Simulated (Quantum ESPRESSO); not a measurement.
**ZrO2 (tetragonal): which axis gives way under pressure?**

Cell and atoms of tetragonal ZrO2 are relaxed at set pressures, to see how each axis shrinks. The phase is followed to these pressures whether or not it stays the stable one.

Calculated with Quantum ESPRESSO 7.5, PBEsol, PseudoDojo 0.4.1 norm-conserving potentials, cutoff 1170 eV, Fermi–Dirac smearing 0.02 eV, k-mesh 8×8×6, no spin polarisation, no spin-orbit coupling.

Reference cell, relaxed at zero pressure with PBEsol (P4_2/nmc): a = 3.5827 Å, b = 3.5827 Å, c = 5.1741 Å, α = 90.00°, β = 90.00°, γ = 90.00°.

```
atom       x       y       z
  Zr  0.0000  0.0000  0.0000
  Zr  0.5000  0.5000  0.5000
   O  0.0000  0.5000  0.2016
   O  0.0000  0.5000  0.7016
   O  0.5000  0.0000  0.2984
   O  0.5000  0.0000  0.7984
```

```
P (GPa)   a (Å)   c (Å)     c/a
  −3.99  3.6035  5.2338  1.4524
   0.00  3.5827  5.1741  1.4442
   4.99  3.5593  5.1124  1.4364
   9.98  3.5379  5.0611  1.4306
  14.98  3.5182  5.0173  1.4261
  29.96  3.4667  4.9136  1.4174
```

**Question.** Give the linear compressibility of each axis at zero pressure, and the edges at 19.99 GPa, a row left out above.

Least squares with l = l0 + l1 P + l2 P² gives for a: l0 = 3.5831 Å, l1 = −4.857e−3 Å/GPa, l2 = 3.25e−5 Å/GPa², so β = −l1/l0 = 1.355 × 10⁻³ GPa⁻¹ and the withheld edge is 3.4990 Å. The run itself gives 3.4999 Å, so the estimate misses by 0.0009 Å, more than the largest misfit of the fitted rows (0.0005 Å).

Least squares with l = l0 + l1 P + l2 P² gives for c: l0 = 5.1767 Å, l1 = −1.299e−2 Å/GPa, l2 = 1.42e−4 Å/GPa², so β = −l1/l0 = 2.510 × 10⁻³ GPa⁻¹ and the withheld edge is 4.9735 Å. The run itself gives 4.9787 Å, so the estimate misses by 0.0052 Å, more than the largest misfit of the fitted rows (0.0035 Å).

The compressibilities add to the volume compressibility, 2β_a + β_c = 5.221 × 10⁻³ GPa⁻¹, or B0 ≈ 192 GPa; a parabola over so wide a range errs a few per cent to the stiff side. The c axis is the softest, 1.9 times as compressible as a.

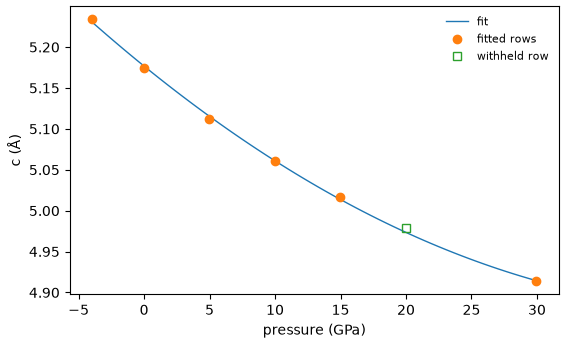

The fitted law, the rows behind it and the withheld row.

Wall times in the study that this comes from, which may hold more runs than are used here (Quantum ESPRESSO's pw.x, PBEsol, ZrO2, 6 atoms, k-mesh 8×8×6, cutoff 1170.1 eV), all on 8 MPI ranks of Arm Neoverse N1, shared host:

| run | runs | wall time |
| --- | --- | --- |
| cell relaxation | 1 | 99 s |
| cell relaxation and bands at fixed density | 7 | 1.9 to 6.7 min each |

[Logs are printed without paths, hosts, clocks, repeated set-up lines and the standing remarks that a program may print on its own settings, such as how far it seeks lower states.]
